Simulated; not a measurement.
# C: energy over volume and cell shape

Aim: map the energy of C (P6_3/mmc, No. 194; 4 atoms in the cell) over two coordinates, and find its wells, ridges and stiffness.

A COD entry behind a cell of this session may itself be a prediction, so a difference from it is no test against experiment.

Method: DFT PBE, scalar-relativistic, plane waves, PAW.

13 further runs of the same task are left out: 13 set aside as unsound or not needed.

### Step 1. The starting structure

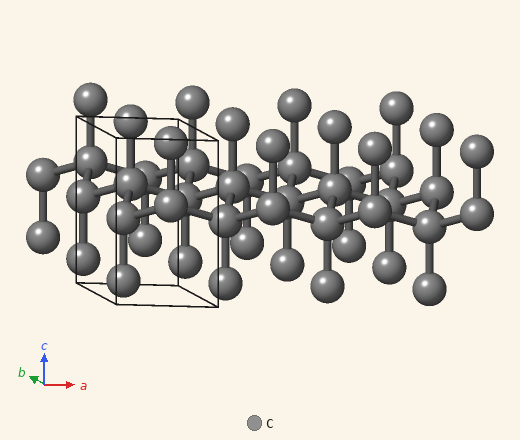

Start, viewed slightly off an axis; carbon grey. 4×3×1 cells are drawn.

As a file:

```cif
data_structure
_symmetry_space_group_name_H-M 'P6_3/mmc'
_symmetry_Int_Tables_number 194
_cell_length_a 2.5116
_cell_length_b 2.5116
_cell_length_c 4.1802
_cell_angle_alpha 90.000
_cell_angle_beta 90.000
_cell_angle_gamma 120.000
_cell_volume 22.84
loop_
_atom_site_label
_atom_site_type_symbol
_atom_site_symmetry_multiplicity
_atom_site_Wyckoff_symbol
_atom_site_fract_x
_atom_site_fract_y
_atom_site_fract_z
_atom_site_occupancy
C1 C 4 f 0.33333 0.66667 0.06273 1
```

It is the result of an earlier relaxation at this level (volume 5.71 Å³/atom; gap on the mesh: 3.36 eV).

### Step 2. Setting up the map

The energy is mapped over volume and the cell's shape.

First coordinate, volume per atom: 7 values from 5.024 to 6.394 Å³. Second coordinate, c/a of the conventional cell: 7 values from 1.387 to 1.996.

Relaxed at each point: the atoms inside the fixed cell. Energies count from the relaxed crystal. Points are written as (first, second).

Of the runs on the grid, 8 are shown in the steps below; the others differ only in the two coordinates.

### Step 3. The run at (5.024 Å³, 1.387)

input.yaml

```yaml
crystal:
  lattice:
    - [2.5573633292, 0.0, 0.0]
    - [-1.2786816646, 2.2147416098, 0.0]
    - [0.0, 0.0, 3.5480858829]
  atoms:
    - { symbol: C, position: [0.3333333333, 0.6666666667, 0.0627322709] }
    - { symbol: C, position: [0.6666666667, 0.3333333333, 0.5627322709] }
    - { symbol: C, position: [0.3333333333, 0.6666666667, 0.4372677291] }
    - { symbol: C, position: [0.6666666667, 0.3333333333, 0.9372677291] }
basis:
  ecutwfc: 520.0
kpoints:
  mp_grid: { grid: [12, 12, 6] }
hamiltonian:
  xc: pbe
scf:
  occupations: { method: gaussian, width: 0.05 }
output:
  forces: true
  stress: true
  eigenvalues: true
relax:
  adjacent_minimum: "off"
  f_tol: 0.01
  max_steps: 30
```

The run is started by

```sh
> dft run input.yaml --threads 1 --pin off --max-ram 2048MiB --backend cpu --events-out ev --progress --plain --runs-dir out
```

The program printed, cut to the lines that bear on the results:

```text
Warning: output.stress: scf.convergence.dr2_threshold = 1e-7 eV (the SCF's general default) is looser than the 4e-10 eV advised for a printed stress (1e-10 eV for each atom of the cell: 4). What an SCF threshold leaves in a stress goes as its square root, and in the free energy as the [...]
Warning: RAYON_NUM_THREADS=1 ignored (pool sized by the plan → 1); use --threads N
[...]
Pseudopotentials: kind: paw
Pseudopotential: C, paw, valence charge 4, recommended cutoff 420 eV (normal), C.paw
Functional definition: PBE
[...]
Crystal: 4 atoms, lattice volume = 20.096 Å³
Basis set: ecut = 520 eV, 553 PW (Γ), exchange–correlation on 40×40×54 points (8 copies of the dense FFT grid, shifted against one another)
Bands: 12, of which v1, the nominal top of the filled ones, is band 8 counted from 1 (7 counted from 0)
Symmetry: 24 space group operations
Space group: P63/mmc (ITA 194), of the structure as read, at distance tolerance 2.7e-5 Å
k-points: 76 of 864
[...]
SCF iter   1: F=—  HF=-999.937028 eV  |F-HF|=—  |Δ(HF+E_count)|=         —  Δρ=1.67e-2  dr2=3.31e-2  ethr=1.77e-3  ⟨swp⟩=5.9  Hψ=5411  notcnv=0
[...]
relax step   1: F+E_penalty+E_count = -999.92258103 eV  Δ(F+E_penalty+E_count) = +0.000e0 eV  max|allowed force component| = 3.810e0 eV/Å  Δτ_max = 0.0000 Å  (6 SCF iters, dr2 threshold 2.50e-6 eV, accepted)
[...]
relax step   4: F+E_penalty+E_count = -1000.11694873 eV  Δ(F+E_penalty+E_count) = -1.630e-4 eV  max|allowed force component| = 8.075e-4 eV/Å  Δτ_max = 0.0008 Å  (3 SCF iters, dr2 threshold 6.58e-7 eV, accepted)
[...]
relax step   5: F+E_penalty+E_count = -1000.11694873 eV  Δ(F+E_penalty+E_count) = -4.125e-10 eV  max|allowed force component| = 7.658e-4 eV/Å  Δτ_max = 0.0000 Å  (2 SCF iters, accepted)
SCF converged after 2 iterations
Free energy (F): -1000.116949 eV
[...]
E sigma→0 (E₀):  -1000.116949 eV
Fermi energy:    16.986514 eV
[...]
--- Forces (eV/Å), atoms counted from 1 ---
  atom   1  C     -0.00000000    -0.00000000     0.00076584
  atom   2  C      0.00000000     0.00000000     0.00076584
  atom   3  C     -0.00000000    -0.00000000    -0.00076584
  atom   4  C      0.00000000     0.00000000    -0.00076584
[...]
--- Stress (GPa, compression-positive) ---
      -19.353265       0.000000       0.000000
       -0.000000     -19.353265       0.000000
        0.000000       0.000000     311.229417
  P = ⅓ Tr σ = 90.8410 GPa (908.410 kbar)
--- Band table (eV; the first three rows and the last of 76) ---
  k-point 0: bands = ["-7.6718", "1.0308", "1.7699", "10.4459", "10.4459", "15.3942", "16.1345", "16.1345", "19.1384", "19.1384", "20.4830", "25.5036"]
[...]
--- Relaxed structure (5 steps of the walk, 5 accepted, 0 SCFs on fresh bases) ---
  F+E_penalty+E_count = -1000.11694873 eV   max|allowed force component| = 7.658e-4 eV/Å
  atoms:
    - { symbol: C, position: [0.33333333333333326, 0.6666666666666665, 0.05527373205654365] }
    - { symbol: C, position: [0.6666666666666666, 0.33333333333333326, 0.5552737320565436] }
    - { symbol: C, position: [0.33333333333333326, 0.6666666666666665, 0.44472626794345643] }
    - { symbol: C, position: [0.6666666666666666, 0.33333333333333326, 0.9447262679434564] }
```

Run time: 7.8 s. Hardware: 1 thread of Intel Xeon Platinum 8175M at 2.50GHz (Skylake/Cascade Lake), shared host; peak memory 0.37 GiB.

Relaxation path:

```csv
step,energy from step 1 (eV/cell),largest force component (eV/Å)
1,0.0000,3.8096
2,-0.1662,1.3880
3,-0.1942,0.1026
4,-0.1944,0.0008
5,-0.1944,0.0008
```

Step 1 is the start.

That is 757 meV/atom from the zero.

### Step 4. The run at (5.481 Å³, 1.996)

input.yaml: that of step 3 with these lines changed.

```diff
@@ -2,5 +2,5 @@
   lattice:
-    - [2.5573633292, 0.0, 0.0]
-    - [-1.2786816646, 2.2147416098, 0.0]
-    - [0.0, 0.0, 3.5480858829]
+    - [2.3318822451, 0.0, 0.0]
+    - [-1.1659411225, 2.0194692629, 0.0]
+    - [0.0, 0.0, 4.6556029023]
   atoms:
```

The run is started by

```sh
> dft run input.yaml --threads 1 --pin off --max-ram 2048MiB --backend cpu --events-out ev --progress --plain --runs-dir out
```

The program printed, cut to the lines that bear on the results:

```text
[...]
relax step   5: F+E_penalty+E_count = -1001.21952903 eV  Δ(F+E_penalty+E_count) = +0.000e0 eV  max|allowed force component| = 6.645e-4 eV/Å  Δτ_max = 0.0000 Å  (6 SCF iters, accepted)
SCF converged after 6 iterations
Free energy (F): -1001.219529 eV
[...]
E sigma→0 (E₀):  -1001.219496 eV
Entropy (-TS):   -0.000066 eV (-0.016 meV/atom)
Fermi energy:    14.056990 eV
[...]
--- Forces (eV/Å), atoms counted from 1 ---
  atom   1  C     -0.00000000     0.00000000     0.00066450
  atom   2  C      0.00000000    -0.00000000     0.00066450
  atom   3  C     -0.00000000     0.00000000    -0.00066450
  atom   4  C      0.00000000    -0.00000000    -0.00066450
[...]
--- Stress (GPa, compression-positive) ---
      113.046412      -0.000000       0.000000
       -0.000000     113.046412       0.000000
        0.000000       0.000000     -94.927783
  P = ⅓ Tr σ = 43.7217 GPa (437.217 kbar)
--- Band table (eV; the first three rows and the last of 76) ---
  k-point 0: bands = ["-8.2896", "-4.9154", "0.4465", "12.6130", "12.6130", "13.3195", "13.9432", "14.0569", "14.0569", "21.6168", "21.6168", "24.1281"]
[...]
--- Relaxed structure (5 steps of the walk, 5 accepted, 0 SCFs on fresh bases) ---
  F+E_penalty+E_count = -1001.21952903 eV   max|allowed force component| = 6.645e-4 eV/Å
  atoms:
    - { symbol: C, position: [0.33333333333333326, 0.6666666666666665, 0.05840493456591552] }
    - { symbol: C, position: [0.6666666666666665, 0.33333333333333326, 0.5584049345659156] }
    - { symbol: C, position: [0.33333333333333326, 0.6666666666666665, 0.44159506543408444] }
    - { symbol: C, position: [0.6666666666666665, 0.33333333333333326, 0.9415950654340847] }
```

It took 8.9 s on 1 thread of Intel Xeon Platinum 8175M at 2.50GHz (Skylake/Cascade Lake), shared host; peak memory 0.38 GiB.

Energy on the map's scale: 482 meV/atom.

### Step 5. Grid point (5.481 Å³, 1.768)

input.yaml: that of step 4 with these lines changed.

```diff
@@ -2,5 +2,5 @@
   lattice:
-    - [2.3318822451, 0.0, 0.0]
-    - [-1.1659411225, 2.0194692629, 0.0]
-    - [0.0, 0.0, 4.6556029023]
+    - [2.428116677, 0.0, 0.0]
+    - [-1.2140583385, 2.1028107256, 0.0]
+    - [0.0, 0.0, 4.2938815316]
   atoms:
```

The run is started by

```sh
> dft run input.yaml --threads 1 --pin off --max-ram 2048MiB --backend cpu --events-out ev --progress --plain --runs-dir out
```

The program printed, cut to the lines that bear on the results:

```text
[...]
relax step   3: F+E_penalty+E_count = -1002.86907860 eV  Δ(F+E_penalty+E_count) = -1.982e-5 eV  max|allowed force component| = 3.064e-5 eV/Å  Δτ_max = 0.0004 Å  (3 SCF iters, accepted)
SCF converged after 3 iterations
Free energy (F): -1002.869079 eV
[...]
E sigma→0 (E₀):  -1002.869079 eV
Fermi energy:    15.784955 eV
[...]
--- Forces (eV/Å), atoms counted from 1 ---
  atom   1  C     -0.00000000    -0.00000000    -0.00003064
  atom   2  C      0.00000000     0.00000000    -0.00003064
  atom   3  C     -0.00000000    -0.00000000     0.00003064
  atom   4  C     -0.00000000     0.00000000     0.00003064
[...]
--- Stress (GPa, compression-positive) ---
       47.735518      -0.000000      -0.000000
       -0.000000      47.735518      -0.000000
       -0.000000      -0.000000     -32.562898
  P = ⅓ Tr σ = 20.9694 GPa (209.694 kbar)
--- Band table (eV; the first three rows and the last of 76) ---
  k-point 0: bands = ["-8.0474", "-3.1215", "0.1929", "11.6625", "11.6625", "13.5587", "14.2377", "14.2377", "17.9399", "20.0075", "20.0075", "24.0013"]
[...]
--- Relaxed structure (3 steps of the walk, 3 accepted, 0 SCFs on fresh bases) ---
  F+E_penalty+E_count = -1002.86907860 eV   max|allowed force component| = 3.064e-5 eV/Å
  atoms:
    - { symbol: C, position: [0.3333333333333333, 0.6666666666666666, 0.06289221426761966] }
    - { symbol: C, position: [0.6666666666666666, 0.3333333333333333, 0.5628922142676196] }
    - { symbol: C, position: [0.3333333333333333, 0.6666666666666666, 0.43710778573238035] }
    - { symbol: C, position: [0.6666666666666666, 0.3333333333333333, 0.9371077857323803] }
```

Wall time 4.7 s (1 thread of Intel Xeon Platinum 8175M at 2.50GHz (Skylake/Cascade Lake), shared host); peak memory 0.37 GiB.

On the map this point reads 69 meV/atom.

### Step 6. Grid point (5.481 Å³, 1.566)

input.yaml: that of step 5 with these lines changed.

```diff
@@ -2,5 +2,5 @@
   lattice:
-    - [2.428116677, 0.0, 0.0]
-    - [-1.2140583385, 2.1028107256, 0.0]
-    - [0.0, 0.0, 4.2938815316]
+    - [2.5283013065, 0.0, 0.0]
+    - [-1.2641506532, 2.1895731598, 0.0]
+    - [0.0, 0.0, 3.9603311665]
   atoms:
```

The run is started by

```sh
> dft run input.yaml --threads 1 --pin off --max-ram 2048MiB --backend cpu --events-out ev --progress --plain --runs-dir out
```

The program printed, cut to the lines that bear on the results:

```text
Warning: output.stress: scf.convergence.dr2_threshold = 1e-7 eV (the SCF's general default) is looser than the 4e-10 eV advised for a printed stress (1e-10 eV for each atom of the cell: 4). What an SCF threshold leaves in a stress goes as its square root, and in the free energy as the [...]
Warning: RAYON_NUM_THREADS=1 ignored (pool sized by the plan → 1); use --threads N
[...]
[... 3 set-up lines as earlier in the session ...]
[...]
Crystal: 4 atoms, lattice volume = 21.924 Å³
Basis set: ecut = 520 eV, 591 PW (Γ), exchange–correlation on 40×40×60 points (8 copies of the dense FFT grid, shifted against one another)
Bands: 12, of which v1, the nominal top of the filled ones, is band 8 counted from 1 (7 counted from 0)
[... 1 set-up line as earlier in the session ...]
Space group: P63/mmc (ITA 194), of the structure as read, at distance tolerance 2.8e-5 Å
k-points: 76 of 864
[...]
--- Forces (eV/Å), atoms counted from 1 ---
  atom   1  C     -0.00000000     0.00000000    -0.00189742
  atom   2  C      0.00000000    -0.00000000    -0.00189742
  atom   3  C     -0.00000000     0.00000000     0.00189742
  atom   4  C      0.00000000    -0.00000000     0.00189742
[...]
--- Stress (GPa, compression-positive) ---
       -7.738082      -0.000000      -0.000000
       -0.000000      -7.738082       0.000000
       -0.000000       0.000000      80.629288
  P = ⅓ Tr σ = 21.7177 GPa (217.177 kbar)
--- Band table (eV; the first three rows and the last of 76) ---
  k-point 0: bands = ["-8.0349", "-1.3502", "0.1340", "10.4249", "10.4249", "13.7920", "14.2851", "14.2851", "18.5958", "18.5958", "21.1970", "21.2026"]
[...]
--- Relaxed structure (4 steps of the walk, 4 accepted, 0 SCFs on fresh bases) ---
  F+E_penalty+E_count = -1002.85096760 eV   max|allowed force component| = 1.897e-3 eV/Å
  atoms:
    - { symbol: C, position: [0.33333333333333337, 0.6666666666666667, 0.06177170809057471] }
    - { symbol: C, position: [0.6666666666666667, 0.33333333333333337, 0.5617717080905749] }
    - { symbol: C, position: [0.33333333333333337, 0.6666666666666667, 0.43822829190942536] }
    - { symbol: C, position: [0.6666666666666667, 0.33333333333333337, 0.9382282919094256] }
```

Wall time 7.9 s (1 thread of Intel Xeon Platinum 8175M at 2.50GHz (Skylake/Cascade Lake), shared host); peak memory 0.37 GiB.

The steps of the relaxation:

```
step  energy from step 1 (eV/cell)  largest force component (eV/Å)
   1                        0.0000                          0.3470
   2                       -0.0021                          0.1596
   3                       -0.0026                          0.0018
   4                       -0.0026                          0.0019
```

Step 1 is the start.

Energy on the map's scale: 74 meV/atom.

### Step 7. Point (5.024 Å³, 1.768)

input.yaml: that of step 6 with these lines changed.

```diff
@@ -2,5 +2,5 @@
   lattice:
-    - [2.5283013065, 0.0, 0.0]
-    - [-1.2641506532, 2.1895731598, 0.0]
-    - [0.0, 0.0, 3.9603311665]
+    - [2.35866445, 0.0, 0.0]
+    - [-1.179332225, 2.0426633327, 0.0]
+    - [0.0, 0.0, 4.1710622134]
   atoms:
```

The run is started by

```sh
> dft run input.yaml --threads 1 --pin off --max-ram 2048MiB --backend cpu --events-out ev --progress --plain --runs-dir out
```

The program printed, cut to the lines that bear on the results:

```text
[...]
relax step   4: F+E_penalty+E_count = -1002.36082955 eV  Δ(F+E_penalty+E_count) = -8.102e-9 eV  max|allowed force component| = 6.495e-3 eV/Å  Δτ_max = 0.0000 Å  (3 SCF iters, accepted)
SCF converged after 3 iterations
Free energy (F): -1002.360830 eV
[...]
E sigma→0 (E₀):  -1002.360830 eV
Fermi energy:    17.317708 eV
[...]
--- Forces (eV/Å), atoms counted from 1 ---
  atom   1  C      0.00000000    -0.00000000    -0.00649466
  atom   2  C     -0.00000000     0.00000000    -0.00649466
  atom   3  C      0.00000000    -0.00000000     0.00649466
  atom   4  C     -0.00000000     0.00000000     0.00649466
[...]
--- Stress (GPa, compression-positive) ---
      103.545775      -0.000000       0.000000
       -0.000000     103.545775       0.000000
        0.000000       0.000000       6.884833
  P = ⅓ Tr σ = 71.3255 GPa (713.255 kbar)
--- Band table (eV; the first three rows and the last of 76) ---
  k-point 0: bands = ["-7.6037", "-2.1823", "0.7258", "13.1994", "13.1994", "14.9399", "16.0838", "16.0838", "19.9777", "21.8582", "21.8582", "26.3079"]
[...]
--- Relaxed structure (4 steps of the walk, 4 accepted, 0 SCFs on fresh bases) ---
  F+E_penalty+E_count = -1002.36082955 eV   max|allowed force component| = 6.495e-3 eV/Å
  atoms:
    - { symbol: C, position: [0.33333333333333326, 0.6666666666666665, 0.06427209163452921] }
    - { symbol: C, position: [0.6666666666666667, 0.33333333333333326, 0.5642720916345293] }
    - { symbol: C, position: [0.33333333333333326, 0.6666666666666665, 0.4357279083654708] }
    - { symbol: C, position: [0.6666666666666667, 0.33333333333333326, 0.9357279083654707] }
```

It took 6.6 s on 1 thread of Intel Xeon Platinum 8175M at 2.50GHz (Skylake/Cascade Lake), shared host; peak memory 0.37 GiB.

On the map this point reads 196 meV/atom.

### Step 8. Grid point (5.024 Å³, 1.879)

input.yaml: that of step 7 with these lines changed.

```diff
@@ -2,5 +2,5 @@
   lattice:
-    - [2.35866445, 0.0, 0.0]
-    - [-1.179332225, 2.0426633327, 0.0]
-    - [0.0, 0.0, 4.1710622134]
+    - [2.3114476935, 0.0, 0.0]
+    - [-1.1557238467, 2.0017724221, 0.0]
+    - [0.0, 0.0, 4.343210216]
   atoms:
```

The run is started by

```sh
> dft run input.yaml --threads 1 --pin off --max-ram 2048MiB --backend cpu --events-out ev --progress --plain --runs-dir out
```

The program printed, cut to the lines that bear on the results:

```text
Warning: output.stress: scf.convergence.dr2_threshold = 1e-7 eV (the SCF's general default) is looser than the 4e-10 eV advised for a printed stress (1e-10 eV for each atom of the cell: 4). What an SCF threshold leaves in a stress goes as its square root, and in the free energy as the [...]
Warning: RAYON_NUM_THREADS=1 ignored (pool sized by the plan → 1); use --threads N
[...]
[... 3 set-up lines as earlier in the session ...]
[...]
Crystal: 4 atoms, lattice volume = 20.096 Å³
Basis set: ecut = 520 eV, 551 PW (Γ), exchange–correlation on 36×36×72 points (8 copies of the dense FFT grid, shifted against one another)
Bands: 12, of which v1, the nominal top of the filled ones, is band 8 counted from 1 (7 counted from 0)
[... 2 set-up lines as earlier in the session ...]
k-points: 76 of 864
[...]
--- Forces (eV/Å), atoms counted from 1 ---
  atom   1  C     -0.00000000     0.00000000    -0.00857081
  atom   2  C     -0.00000000    -0.00000000    -0.00857081
  atom   3  C     -0.00000000     0.00000000     0.00857081
  atom   4  C     -0.00000000    -0.00000000     0.00857081
[...]
--- Stress (GPa, compression-positive) ---
      140.124007      -0.000000      -0.000000
       -0.000000     140.124007       0.000000
       -0.000000       0.000000     -47.583486
  P = ⅓ Tr σ = 77.5548 GPa (775.548 kbar)
--- Band table (eV; the first three rows and the last of 76) ---
  k-point 0: bands = ["-7.6566", "-3.0516", "0.7492", "13.8884", "13.8884", "14.4960", "16.1930", "16.1930", "18.1249", "22.6538", "22.6538", "26.3927"]
[...]
--- Relaxed structure (4 steps of the walk, 4 accepted, 0 SCFs on fresh bases) ---
  F+E_penalty+E_count = -1001.63578313 eV   max|allowed force component| = 8.571e-3 eV/Å
  atoms:
    - { symbol: C, position: [0.3333333333333333, 0.6666666666666665, 0.06431075519745054] }
    - { symbol: C, position: [0.6666666666666666, 0.33333333333333326, 0.5643107551974504] }
    - { symbol: C, position: [0.3333333333333333, 0.6666666666666665, 0.4356892448025494] }
    - { symbol: C, position: [0.6666666666666666, 0.33333333333333326, 0.9356892448025494] }
```

Wall time 7.7 s (1 thread of Intel Xeon Platinum 8175M at 2.50GHz (Skylake/Cascade Lake), shared host); peak memory 0.37 GiB.

Relaxation path:

| step | energy from step 1 (eV/cell) | largest force component (eV/Å) |
| --- | --- | --- |
| 1 | 0.0000 | 0.4517 |
| 2 | -0.0037 | 0.2890 |
| 3 | -0.0061 | 0.0086 |
| 4 | -0.0061 | 0.0086 |

Step 1 is the start.

On the map this point reads 378 meV/atom.

### Step 9. Point (5.481 Å³, 1.664)

input.yaml: that of step 8 with these lines changed.

```diff
@@ -2,5 +2,5 @@
   lattice:
-    - [2.3114476935, 0.0, 0.0]
-    - [-1.1557238467, 2.0017724221, 0.0]
-    - [0.0, 0.0, 4.343210216]
+    - [2.4776983381, 0.0, 0.0]
+    - [-1.2388491691, 2.1457497037, 0.0]
+    - [0.0, 0.0, 4.1237497539]
   atoms:
```

The run is started by

```sh
> dft run input.yaml --threads 1 --pin off --max-ram 2048MiB --backend cpu --events-out ev --progress --plain --runs-dir out
```

The program printed, cut to the lines that bear on the results:

```text
Warning: output.stress: scf.convergence.dr2_threshold = 1e-7 eV (the SCF's general default) is looser than the 4e-10 eV advised for a printed stress (1e-10 eV for each atom of the cell: 4). What an SCF threshold leaves in a stress goes as its square root, and in the free energy as the [...]
Warning: RAYON_NUM_THREADS=1 ignored (pool sized by the plan → 1); use --threads N
[...]
[... 3 set-up lines as earlier in the session ...]
[...]
Crystal: 4 atoms, lattice volume = 21.924 Å³
Basis set: ecut = 520 eV, 585 PW (Γ), exchange–correlation on 40×40×64 points (8 copies of the dense FFT grid, shifted against one another)
Bands: 12, of which v1, the nominal top of the filled ones, is band 8 counted from 1 (7 counted from 0)
[... 2 set-up lines as earlier in the session ...]
k-points: 76 of 864
[...]
--- Forces (eV/Å), atoms counted from 1 ---
  atom   1  C     -0.00000000    -0.00000000    -0.00001351
  atom   2  C     -0.00000000    -0.00000000    -0.00001351
  atom   3  C      0.00000000    -0.00000000     0.00001351
  atom   4  C      0.00000000    -0.00000000     0.00001351
[...]
--- Stress (GPa, compression-positive) ---
       18.943484      -0.000000      -0.000000
       -0.000000      18.943484       0.000000
       -0.000000       0.000000      19.382268
  P = ⅓ Tr σ = 19.0897 GPa (190.897 kbar)
--- Band table (eV; the first three rows and the last of 76) ---
  k-point 0: bands = ["-8.0241", "-2.2497", "0.1392", "11.0537", "11.0537", "13.7171", "14.2524", "14.2524", "19.2750", "19.2750", "19.7048", "22.7867"]
[...]
--- Relaxed structure (3 steps of the walk, 3 accepted, 0 SCFs on fresh bases) ---
  F+E_penalty+E_count = -1003.09379854 eV   max|allowed force component| = 1.351e-5 eV/Å
  atoms:
    - { symbol: C, position: [0.33333333333333326, 0.6666666666666666, 0.06288495888336953] }
    - { symbol: C, position: [0.6666666666666665, 0.3333333333333333, 0.5628849588833694] }
    - { symbol: C, position: [0.33333333333333326, 0.6666666666666666, 0.4371150411166304] }
    - { symbol: C, position: [0.6666666666666665, 0.3333333333333333, 0.9371150411166305] }
```

It took 5.1 s on 1 thread of Intel Xeon Platinum 8175M at 2.50GHz (Skylake/Cascade Lake), shared host; peak memory 0.38 GiB.

Relaxation path:

| step | energy from step 1 (eV/cell) | largest force component (eV/Å) |
| --- | --- | --- |
| 1 | 0.0000 | 0.0484 |
| 2 | 0.0000 | 0.0248 |
| 3 | -0.0001 | 0.0000 |

Step 1 is the start.

On the map this point reads 13 meV/atom.

(Part 1 of 2 ends here.)
